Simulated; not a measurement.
# BSiH (singlet): one geometry, many settings at angle B2–Si1–H3 = 138.1°

Aim: run BSiH (singlet) at one geometry under a spread of methods and options, and see what each costs and gives.

Program: an electronic-structure code, Gaussian basis. Level of theory: the settings change from run to run. These are calculated values, not measurements.

11 further runs of the same task are left out: 9 that didn't finish, 2 set aside as unsound or not needed.

**1. The geometry**

The geometry derives from a PBE0/def2-TZVP stationary point (not a proven minimum). One angle is set to the value named; bond lengths are kept.

3 atoms, charge 0, spin multiplicity 1.

Atoms are counted from 1 here; the program's logs count them from 0.

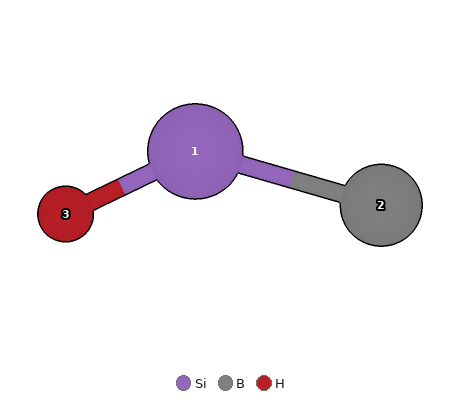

The geometry (silicon purple, boron grey, hydrogen red); atoms are numbered from 1 in the order of the file.

**2. BCCD(T) on UHF/6-31G**

Contents of in.yaml:

```yaml
crystal:
  periodic: [false, false, false]
  atoms:
    - {symbol: Si, position_ang: [-0.211163, 0.000000, 0.480022]}
    - {symbol: B, position_ang: [0.517729, 0.000000, -1.423771]}
    - {symbol: H, position_ang: [0.330839, 0.000000, 1.895677]}
basis:
  gaussian: {orbitals: 6-31G}
magnetization: {spin_polarized: true, initial_magnetization: 0}
correlation: {method: bccd_t, electrons: outside_noble_gas}
scf: {lower_state_search: off}
```

On the command line:

```console
> dft run in.yaml --threads 1 --pin off --events-out ev --progress --plain --max-ram 2393MiB
```

Standard output:

```text
Functional definition: HF
  name "HF"
  cite "Fock, Z. Phys. 61, 126 (1930) doi:10.1007/BF01340294"
  parent pbe
  exchange = exact_x
  correlation = 0
these checks for a lower state are left out or cut short: stability, starts, cluster_reference, orbital_swaps, neighbouring_geometries, increment
298 factors; integrals over basis functions are off by at most 2.0e-4 eV
mean field evaluation 1: about -8540.4916 eV, gradient 7.9e0 eV
mean field evaluation 2: about -8540.5194 eV, gradient 7.9e0 eV
mean field evaluation 4: about -8541.4378 eV, gradient 1.0e0 eV
mean field evaluation 8: about -8541.4829 eV, gradient 1.6e-1 eV
mean field evaluation 16: about -8541.4865 eV, gradient 2.7e-6 eV
mean field -8541.48647715 eV, -313.8938384076 hartree, gradient 2.7e-6 eV, S^2 0.000000; 0 other end points of the search recorded, 0 dependent functions left out
6 core orbitals not correlated: weight in the atoms' cores, before any rotation towards them, 1.000 or more for the frozen orbitals, at most 0.000 for the correlated occupied ones
reference -8541.48647715 eV, -313.8938384076 hartree; 4, 4 occupied and 14, 14 virtual orbitals, 298 factors
second order -2.96269551 eV of doubles, -0.00000000 eV of singles
cycle   1  -3.47634978 eV  change   -5.1e-1 eV  update   1.4e-1
cycle   2  -3.87902275 eV  change   -4.0e-1 eV  update   7.6e-2
cycle   3  -4.06191810 eV  change   -1.8e-1 eV  update   5.3e-2
cycle   4  -4.09070838 eV  change   -2.9e-2 eV  update   3.2e-2
cycle   5  -4.10030634 eV  change   -9.6e-3 eV  update   1.9e-2
cycle   6  -4.14799168 eV  change   -4.8e-2 eV  update   8.6e-3
cycle   7  -4.11777983 eV  change    3.0e-2 eV  update   4.0e-3
cycle   8  -4.12304409 eV  change   -5.3e-3 eV  update   2.3e-3
cycle   9  -4.12742069 eV  change   -4.4e-3 eV  update   1.2e-3
cycle  10  -4.12644029 eV  change    9.8e-4 eV  update   4.7e-4
cycle  11  -4.12685279 eV  change   -4.1e-4 eV  update   2.6e-4
cycle  12  -4.12663223 eV  change    2.2e-4 eV  update   1.4e-4
cycle  13  -4.12670138 eV  change   -6.9e-5 eV  update   7.4e-5
cycle  14  -4.12670580 eV  change   -4.4e-6 eV  update   4.1e-5
cycle  15  -4.12670421 eV  change    1.6e-6 eV  update   2.5e-5
cycle  16  -4.12672349 eV  change   -1.9e-5 eV  update   1.6e-5
cycle  17  -4.12673131 eV  change   -7.8e-6 eV  update   8.0e-6
perturbative correction -0.31988014 eV, -0.0117553785 hartree
Total energy: -8545.93308860 eV, -314.0572483646 hartree
Checks for a lower state left out: stability, starts, cluster_reference, orbital_swaps, neighbouring_geometries, increment
```

It took 0.48 s on 1 thread of Arm Neoverse V1, shared host.

From the report: ⟨S²⟩ of the determinant 0.000 (pure singlet: 0.00); correlation -4.4466 eV; largest double amplitude 0.25.

**3. MP2 on RHF/6-31G**

Contents of in.yaml:

```yaml
crystal:
  periodic: [false, false, false]
  atoms:
    - {symbol: Si, position_ang: [-0.211163, 0.000000, 0.480022]}
    - {symbol: B, position_ang: [0.517729, 0.000000, -1.423771]}
    - {symbol: H, position_ang: [0.330839, 0.000000, 1.895677]}
basis:
  gaussian: {orbitals: 6-31G}
magnetization: {spin_polarized: false}
correlation: {method: mp2, electrons: all}
accuracy: high
```

Launched as before.

Standard output:

```text
Functional definition: HF
  name "HF"
  cite "Fock, Z. Phys. 61, 126 (1930) doi:10.1007/BF01340294"
  parent pbe
  exchange = exact_x
  correlation = 0
523 factors; integrals over basis functions are off by at most 3.5e-9 eV
mean field evaluation 1: about -8540.5202 eV, gradient 1.1e1 eV
mean field evaluation 2: about -8540.5216 eV, gradient 1.1e1 eV
mean field evaluation 4: about -8541.4385 eV, gradient 1.5e0 eV
mean field evaluation 8: about -8541.4834 eV, gradient 2.1e-1 eV
mean field evaluation 16: about -8541.4865 eV, gradient 2.7e-8 eV
mean field evaluation 32: about -8541.4831 eV, gradient 7.3e-1 eV
mean field evaluation 64: about -8541.4865 eV, gradient 4.0e-2 eV
mean field -8541.89672438 eV, -313.9089147155 hartree, gradient 2.0e-8 eV, S^2 0.000000; 7 other end points of the search recorded, 0 dependent functions left out; unrestricted orbitals would lower it
unrestricted determinant -8543.05791704 eV, -313.9515877584 hartree, S^2 1.3352
reference -8541.89672438 eV, -313.9089147155 hartree; 10, 10 occupied and 14, 14 virtual orbitals, 523 factors
second order -2.29656243 eV of doubles, -0.00000000 eV of singles
Total energy: -8544.19328682 eV, -313.9933118283 hartree
```

Run time: 0.42 s. Hardware: 1 thread of Arm Neoverse V1, shared host.

**4. MRCISD+Q(relaxed)(4,6)/6-31G***

in.yaml, as its differences from that of step 3:

```diff
@@ -7,5 +7,4 @@
 basis:
-  gaussian: {orbitals: 6-31G}
-magnetization: {spin_polarized: false}
-correlation: {method: mp2, electrons: all}
-accuracy: high
+  gaussian: {orbitals: "6-31G*"}
+correlation: {method: fic_mrcisd_q_relaxed, electrons: valence, active_space: {window: {electrons: 4, orbitals: 6}}}
+scf: {lower_state_search: full}
```

Same command.

Standard output:

```text
Functional definition: HF
  name "HF"
  cite "Fock, Z. Phys. 61, 126 (1930) doi:10.1007/BF01340294"
  parent pbe
  exchange = exact_x
  correlation = 0
339 factors; integrals over basis functions are off by at most 8.8e-4 eV
mean field evaluation 1: about -8541.0945 eV, gradient 1.2e1 eV
mean field evaluation 2: about -8541.0974 eV, gradient 1.2e1 eV
mean field evaluation 4: about -8542.0604 eV, gradient 1.6e0 eV
mean field evaluation 8: about -8542.0982 eV, gradient 2.3e-1 eV
mean field evaluation 16: about -8542.1588 eV, gradient 5.9e-1 eV
mean field evaluation 32: about -8542.1019 eV, gradient 2.5e-4 eV
mean field -8542.64740462 eV, -313.9365017053 hartree, gradient 9.4e-7 eV, S^2 0.000000; 6 other end points of the search recorded, 0 dependent functions left out; unrestricted orbitals would lower it
reference -8542.64740462 eV, -313.9365017053 hartree; 10, 10 occupied and 26, 26 virtual orbitals, 339 factors
state -8544.69411845 eV, -314.0117170515 hartree
contracted CI cycle   1: correlation -0.00000000 eV, -0.0000000000 hartree, residual 1.19e1 eV
contracted CI cycle   2: correlation -2.82507354 eV, -0.1038195377 hartree, residual 2.73e0 eV
contracted CI cycle   3: correlation -2.98364393 eV, -0.1096468920 hartree, residual 1.11e0 eV
contracted CI cycle   4: correlation -3.00621121 eV, -0.1104762243 hartree, residual 6.18e-1 eV
contracted CI cycle   5: correlation -3.01490570 eV, -0.1107957408 hartree, residual 2.98e-1 eV
contracted CI cycle   6: correlation -3.01718151 eV, -0.1108793753 hartree, residual 1.45e-1 eV
contracted CI cycle   7: correlation -3.01771090 eV, -0.1108988299 hartree, residual 8.93e-2 eV
contracted CI cycle   8: correlation -3.01792026 eV, -0.1109065241 hartree, residual 5.33e-2 eV
contracted CI cycle   9: correlation -3.01799481 eV, -0.1109092636 hartree, residual 3.10e-2 eV
contracted CI cycle  10: correlation -3.01801938 eV, -0.1109101665 hartree, residual 1.73e-2 eV
contracted CI cycle  11: correlation -3.01802685 eV, -0.1109104411 hartree, residual 1.00e-2 eV
contracted CI cycle  12: correlation -3.01802936 eV, -0.1109105332 hartree, residual 6.43e-3 eV
contracted CI cycle  13: correlation -3.01803045 eV, -0.1109105732 hartree, residual 3.94e-3 eV
contracted CI cycle  14: correlation -3.01803082 eV, -0.1109105868 hartree, residual 2.14e-3 eV
contracted CI cycle  15: correlation -3.01803092 eV, -0.1109105905 hartree, residual 1.15e-3 eV
state -8544.69411845 eV, -314.0117170515 hartree; corrected -8547.96268560 eV, -314.1318346785 hartree
Total energy: -8547.96268560 eV, -314.1318346785 hartree
```

Run time: 1.9 s. Hardware: 1 thread of Arm Neoverse V1, shared host.

From the report: 113 determinants; active occupations 1.79, 1.71, 0.28, 0.19, 0.02, 0.00.

**5. CASCI(2,7)/6-31G**

Contents of in.yaml:

```yaml
crystal:
  periodic: [false, false, false]
  atoms:
    - {symbol: Si, position_ang: [-0.211163, 0.000000, 0.480022]}
    - {symbol: B, position_ang: [0.517729, 0.000000, -1.423771]}
    - {symbol: H, position_ang: [0.330839, 0.000000, 1.895677]}
basis:
  gaussian: {orbitals: 6-31G}
correlation: {active_space: {window: {electrons: 2, orbitals: 7}, fixed_orbitals: true}}
accuracy: high
output: {forces: true}
```

Launched as before.

Standard output:

```text
Functional definition: HF
  name "HF"
  cite "Fock, Z. Phys. 61, 126 (1930) doi:10.1007/BF01340294"
  parent pbe
  exchange = exact_x
  correlation = 0
523 factors; integrals over basis functions are off by at most 3.5e-9 eV
mean field evaluation 1: about -8540.5202 eV, gradient 1.1e1 eV
mean field evaluation 2: about -8540.5216 eV, gradient 1.1e1 eV
mean field evaluation 4: about -8541.4385 eV, gradient 1.5e0 eV
mean field evaluation 8: about -8541.4834 eV, gradient 2.1e-1 eV
mean field evaluation 16: about -8541.4865 eV, gradient 2.7e-8 eV
mean field evaluation 32: about -8541.4831 eV, gradient 7.3e-1 eV
mean field evaluation 64: about -8541.4865 eV, gradient 4.0e-2 eV
mean field -8541.89672438 eV, -313.9089147155 hartree, gradient 2.0e-8 eV, S^2 0.000000; 7 other end points of the search recorded, 0 dependent functions left out
reference -8541.89672438 eV, -313.9089147155 hartree; 10, 10 occupied and 14, 14 virtual orbitals, 523 factors
state -8542.18298182 eV, -313.9194344824 hartree
the calculation of the forces begins
Total energy: -8542.18298182 eV, -313.9194344824 hartree
Atom 0 at    -0.211163     0.000000     0.480022 Å, force    -0.954368     0.000000     1.303310 eV/Å
Atom 1 at     0.517729     0.000000    -1.423771 Å, force     0.685366    -0.000000    -1.164232 eV/Å
Atom 2 at     0.330839     0.000000     1.895677 Å, force     0.269002     0.000000    -0.139078 eV/Å
Dipole moment:     0.167838    -0.000000     0.464767 e Å
```

Wall time 0.6 s (1 thread of Arm Neoverse V1, shared host).

From the report: 29 determinants; active occupations 1.79, 0.18, 0.03, 0.00, 0.00, 0.00, 0.00.

**6. CCSDT(Q) on RHF/6-31G**

Contents of in.yaml:

```yaml
crystal:
  periodic: [false, false, false]
  atoms:
    - {symbol: Si, position_ang: [-0.211163, 0.000000, 0.480022]}
    - {symbol: B, position_ang: [0.517729, 0.000000, -1.423771]}
    - {symbol: H, position_ang: [0.330839, 0.000000, 1.895677]}
basis:
  gaussian: {orbitals: 6-31G, point_charges: [{charge: 1.00, position_ang: [3.352, -0.436, 0.576]}]}
magnetization: {spin_polarized: false}
correlation: {method: ccsdt_q, electrons: outside_noble_gas}
```

Same command.

Standard output:

```text
Functional definition: HF
  name "HF"
  cite "Fock, Z. Phys. 61, 126 (1930) doi:10.1007/BF01340294"
  parent pbe
  exchange = exact_x
  correlation = 0
509 factors; integrals over basis functions are off by at most 1.2e-7 eV
mean field evaluation 1: about -8540.7114 eV, gradient 9.8e0 eV
mean field evaluation 2: about -8540.7128 eV, gradient 9.8e0 eV
mean field evaluation 4: about -8541.4383 eV, gradient 1.5e0 eV
mean field evaluation 8: about -8541.5455 eV, gradient 5.6e-1 eV
mean field evaluation 16: about -8541.9295 eV, gradient 3.2e-3 eV
mean field evaluation 32: about -8541.3706 eV, gradient 7.9e-1 eV
mean field evaluation 64: about -8541.9284 eV, gradient 1.7e-1 eV
mean field evaluation 96: about -8541.3773 eV, gradient 5.6e-3 eV
mean field evaluation 128: about -8541.9257 eV, gradient 1.4e-1 eV
mean field evaluation 160: about -8537.6258 eV, gradient 1.1e0 eV
mean field -8541.92954250 eV, -313.9101207591 hartree, gradient 2.0e-6 eV, S^2 0.000000; 7 other end points of the search recorded, 0 dependent functions left out; unrestricted orbitals would lower it
determinant -8541.92954250 eV, -313.9101207591 hartree, with singles and doubles -8545.22795591 eV, -314.0313352160 hartree
determinant -8541.37728533 eV, -313.8898256825 hartree, with singles and doubles -8545.58239881 eV, -314.0443607523 hartree
determinant -8541.92954250 eV, -313.9101207591 hartree, with singles and doubles -8545.20624666 eV, -314.0305374158 hartree
determinant -8541.37728533 eV, -313.8898256825 hartree, with singles and doubles -8545.64021472 eV, -314.0464854481 hartree
mean field evaluation 192: about -8540.9088 eV, gradient 8.6e0 eV
mean field evaluation 224: about -8541.9295 eV, gradient 4.7e-4 eV
mean field evaluation 256: about -8543.0127 eV, gradient 2.2e-2 eV
mean field evaluation 288: about -8541.1234 eV, gradient 5.9e0 eV
mean field evaluation 320: about -8543.4323 eV, gradient 8.5e-1 eV
mean field evaluation 352: about -8543.4308 eV, gradient 8.4e-1 eV
mean field evaluation 384: about -8541.9295 eV, gradient 2.9e-4 eV
unrestricted determinant -8543.45964322 eV, -313.9663509235 hartree, S^2 1.7253
6 core orbitals not correlated: weight in the atoms' cores, before any rotation towards them, 1.000 or more for the frozen orbitals, at most 0.000 for the correlated occupied ones
reference -8541.37728533 eV, -313.8898256825 hartree; 4, 4 occupied and 14, 14 virtual orbitals, 509 factors
second order -3.00701659 eV of doubles, -0.00000000 eV of singles
cycle   1  -3.42682419 eV  change   -4.2e-1 eV  update   1.5e-1
cycle   2  -3.89245333 eV  change   -4.7e-1 eV  update   9.3e-2
cycle   3  -4.35948867 eV  change   -4.7e-1 eV  update   7.0e-2
cycle   4  -4.40941877 eV  change   -5.0e-2 eV  update   3.8e-2
cycle   5  -4.47395311 eV  change   -6.5e-2 eV  update   2.5e-2
cycle   6  -4.54913269 eV  change   -7.5e-2 eV  update   1.5e-2
cycle   7  -4.52553750 eV  change    2.4e-2 eV  update   9.6e-3
cycle   8  -4.52382704 eV  change    1.7e-3 eV  update   7.4e-3
cycle   9  -4.53850531 eV  change   -1.5e-2 eV  update   6.7e-3
cycle  10  -4.53203979 eV  change    6.5e-3 eV  update   6.2e-3
cycle  11  -4.53383602 eV  change   -1.8e-3 eV  update   6.1e-3
cycle  12  -4.53981682 eV  change   -6.0e-3 eV  update   6.0e-3
cycle  13  -4.54008327 eV  change   -2.7e-4 eV  update   5.9e-3
cycle  14  -4.53622778 eV  change    3.9e-3 eV  update   5.9e-3
cycle  15  -4.53256424 eV  change    3.7e-3 eV  update   6.0e-3
cycle  16  -4.53249003 eV  change    7.4e-5 eV  update   5.9e-3
cycle  17  -4.53332146 eV  change   -8.3e-4 eV  update   5.8e-3
cycle  18  -4.52349263 eV  change    9.8e-3 eV  update   4.9e-3
cycle  19  -4.50831828 eV  change    1.5e-2 eV  update   9.4e-3
cycle  20  -4.51609089 eV  change   -7.8e-3 eV  update   1.8e-2
cycle  21  -4.52075817 eV  change   -4.7e-3 eV  update   1.2e-2
cycle  22  -4.52274370 eV  change   -2.0e-3 eV  update   8.1e-3
cycle  23  -4.51513505 eV  change    7.6e-3 eV  update   6.2e-3
cycle  24  -4.52905887 eV  change   -1.4e-2 eV  update   7.7e-3
cycle  25  -4.51675484 eV  change    1.2e-2 eV  update   3.9e-3
cycle  26  -4.51825089 eV  change   -1.5e-3 eV  update   3.4e-3
cycle  27  -4.51728111 eV  change    9.7e-4 eV  update   9.5e-4
cycle  28  -4.51576499 eV  change    1.5e-3 eV  update   6.2e-4
cycle  29  -4.51641345 eV  change   -6.5e-4 eV  update   5.1e-4
cycle  30  -4.51605999 eV  change    3.5e-4 eV  update   2.9e-4
cycle  31  -4.51585254 eV  change    2.1e-4 eV  update   2.2e-4
cycle  32  -4.51562893 eV  change    2.2e-4 eV  update   1.7e-4
cycle  33  -4.51531946 eV  change    3.1e-4 eV  update   1.6e-4
cycle  34  -4.51535450 eV  change   -3.5e-5 eV  update   9.7e-5
cycle  35  -4.51534139 eV  change    1.3e-5 eV  update   7.8e-5
cycle  36  -4.51536542 eV  change   -2.4e-5 eV  update   5.0e-5
cycle  37  -4.51538916 eV  change   -2.4e-5 eV  update   3.9e-5
cycle  38  -4.51540669 eV  change   -1.8e-5 eV  update   3.2e-5
cycle  39  -4.51543123 eV  change   -2.5e-5 eV  update   2.4e-5
cycle  40  -4.51544157 eV  change   -1.0e-5 eV  update   1.7e-5
cycle  41  -4.51543751 eV  change    4.1e-6 eV  update   1.4e-5
cycle  42  -4.51542194 eV  change    1.6e-5 eV  update   9.9e-6
cycle  43  -4.51541207 eV  change    9.9e-6 eV  update   7.3e-6
cycle  44  -4.51539563 eV  change    1.6e-5 eV  update   5.1e-6
cycle  45  -4.51539330 eV  change    2.3e-6 eV  update   3.5e-6
cycle  46  -4.51538864 eV  change    4.7e-6 eV  update   2.5e-6
cycle  47  -4.51538725 eV  change    1.4e-6 eV  update   1.4e-6
cycle  48  -4.51538662 eV  change    6.3e-7 eV  update   9.0e-7
perturbative correction -0.06691316 eV, -0.0024590133 hartree
Total energy: -8545.95958511 eV, -314.0582220933 hartree
```

Wall time 2 s (1 thread of Arm Neoverse V1, shared host).

From the report: correlation -4.5823 eV; T1 0.129; largest double amplitude 0.27.

**7. CCSD(T) on RHF/def2-SVP**

Contents of in.yaml:

```yaml
crystal:
  periodic: [false, false, false]
  atoms:
    - {symbol: Si, position_ang: [-0.211163, 0.000000, 0.480022]}
    - {symbol: B, position_ang: [0.517729, 0.000000, -1.423771]}
    - {symbol: H, position_ang: [0.330839, 0.000000, 1.895677]}
basis:
  gaussian: {orbitals: def2-SVP}
magnetization: {spin_polarized: false}
correlation: {method: ccsd_t, electrons: valence}
scf: {lower_state_search: off}
output: {forces: true}
```

Launched as before.

Standard output:

```text
Functional definition: HF
  name "HF"
  cite "Fock, Z. Phys. 61, 126 (1930) doi:10.1007/BF01340294"
  parent pbe
  exchange = exact_x
  correlation = 0
these checks for a lower state are left out or cut short: starts, cluster_reference, orbital_swaps, neighbouring_geometries, increment
363 factors; integrals over basis functions are off by at most 9.7e-4 eV
mean field evaluation 1: about -8538.8852 eV, gradient 8.6e0 eV
mean field evaluation 2: about -8538.8853 eV, gradient 8.6e0 eV
mean field evaluation 4: about -8539.4435 eV, gradient 1.5e0 eV
mean field evaluation 8: about -8539.4800 eV, gradient 2.1e-2 eV
mean field evaluation 16: about -8539.8014 eV, gradient 1.4e0 eV
mean field -8540.05952456 eV, -313.8413988673 hartree, gradient 2.2e-6 eV, S^2 0.000000; 1 other end points of the search recorded, 0 dependent functions left out; unrestricted orbitals would lower it
6 core orbitals not correlated: weight in the atoms' cores, before any rotation towards them, 1.000 or more for the frozen orbitals, at most 0.000 for the correlated occupied ones
reference -8540.05952456 eV, -313.8413988673 hartree; 4, 4 occupied and 27, 27 virtual orbitals, 363 factors
second order -3.67086620 eV of doubles, -0.00000000 eV of singles
cycle   1  -4.38924405 eV  change   -7.2e-1 eV  update   9.9e-2
cycle   2  -4.77343495 eV  change   -3.8e-1 eV  update   4.8e-2
cycle   3  -4.85880837 eV  change   -8.5e-2 eV  update   2.4e-2
cycle   4  -4.86624658 eV  change   -7.4e-3 eV  update   1.2e-2
cycle   5  -4.87225855 eV  change   -6.0e-3 eV  update   6.8e-3
cycle   6  -4.87303015 eV  change   -7.7e-4 eV  update   4.5e-3
cycle   7  -4.87442350 eV  change   -1.4e-3 eV  update   3.1e-3
cycle   8  -4.87706706 eV  change   -2.6e-3 eV  update   2.1e-3
cycle   9  -4.87649360 eV  change    5.7e-4 eV  update   1.3e-3
cycle  10  -4.87684989 eV  change   -3.6e-4 eV  update   8.1e-4
cycle  11  -4.87724807 eV  change   -4.0e-4 eV  update   4.3e-4
cycle  12  -4.87734574 eV  change   -9.8e-5 eV  update   2.0e-4
cycle  13  -4.87721260 eV  change    1.3e-4 eV  update   1.2e-4
cycle  14  -4.87711875 eV  change    9.4e-5 eV  update   5.7e-5
cycle  15  -4.87714089 eV  change   -2.2e-5 eV  update   3.0e-5
cycle  16  -4.87717151 eV  change   -3.1e-5 eV  update   1.4e-5
cycle  17  -4.87717870 eV  change   -7.2e-6 eV  update   5.7e-6
cycle  18  -4.87717676 eV  change    1.9e-6 eV  update   3.1e-6
cycle  19  -4.87717319 eV  change    3.6e-6 eV  update   1.5e-6
cycle  20  -4.87717317 eV  change    2.0e-8 eV  update   6.4e-7
cycle  21  -4.87717321 eV  change   -4.1e-8 eV  update   4.4e-7
cycle  22  -4.87717302 eV  change    1.9e-7 eV  update   3.1e-7
cycle  23  -4.87717309 eV  change   -7.3e-8 eV  update   2.2e-7
cycle  24  -4.87717325 eV  change   -1.6e-7 eV  update   1.6e-7
perturbative correction -0.21935120 eV, -0.0080610079 hartree
the calculation of the forces begins
Total energy: -8545.15604901 eV, -314.0286926864 hartree
Atom 0 at    -0.211163     0.000000     0.480022 Å, force    -0.757356    -0.000000     0.546775 eV/Å
Atom 1 at     0.517729     0.000000    -1.423771 Å, force     0.430909     0.000000    -0.331047 eV/Å
Atom 2 at     0.330839     0.000000     1.895677 Å, force     0.326448    -0.000000    -0.215728 eV/Å
Dipole moment:     0.094177    -0.000000     0.482801 e Å
Checks for a lower state left out: starts, cluster_reference, orbital_swaps, neighbouring_geometries, increment
```

Run time: 0.69 s. Hardware: 1 thread of Arm Neoverse V1, shared host.

From the report: correlation -5.0965 eV; T1 0.031; largest double amplitude 0.14.

(Continued in part 2 of 2.)
